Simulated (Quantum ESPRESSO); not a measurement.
# Electron–phonon coupling in W

W (space group Im3̄m, No. 229), a = 3.131 Å. Computed with LDA in Quantum ESPRESSO: phonons by linear response on 4 × 4 × 4 wavevectors and couplings interpolated to a 32 × 32 × 32 mesh.

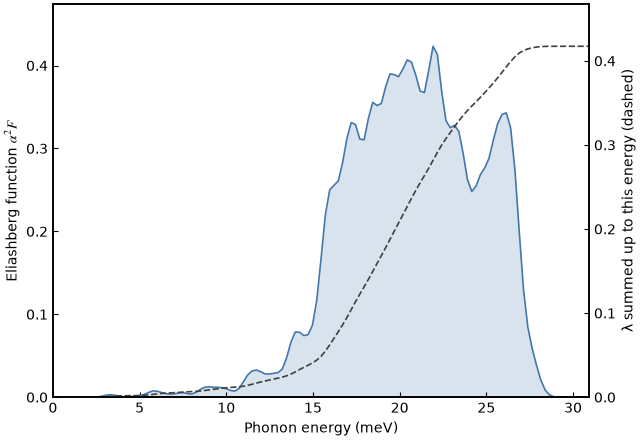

α²F counts the phonons at each energy, weighted by how strongly they scatter electrons at the Fermi level; λ is twice the integral of α²F(ω)/ω. The dashed line ends at λ = 0.42. Half of it comes from phonons under 20.0 meV. The logarithmic mean of the phonon energies, weighted by the coupling, is 19.4 meV. With μ* = 0.1 for the Coulomb repulsion the Allen–Dynes formula turns these numbers into a superconducting transition near 1 K, an estimate that depends strongly on λ and μ*.

Spin–orbit coupling is left out; with W in the crystal it can change these values noticeably.

Measured cost of this study's runs, whether or not they are used above (LDA, W, 1 atom, cutoff 952.4 eV), all on 8 MPI ranks of Arm Neoverse N1, shared host:

| program | run | k-mesh | q-mesh | fine q-mesh | dense mesh | wall time |
| --- | --- | --- | --- | --- | --- | --- |
| Quantum ESPRESSO's pw.x | SCF | 12×12×12 | – | – | – | 4.1 s |
| Quantum ESPRESSO's ph.x | phonons by linear response | 12×12×12 | 4×4×4 | – | – | 14 min |
| Quantum ESPRESSO's epw.x | Eliashberg function and coupling | 8×8×8 | 4×4×4 | 16×16×16 | 32×32×32 | 8.6 min |

Each time is that of one step. Some steps read the files of earlier runs, which need not all be listed here.

[This study's Quantum ESPRESSO runs used version 7.5.]
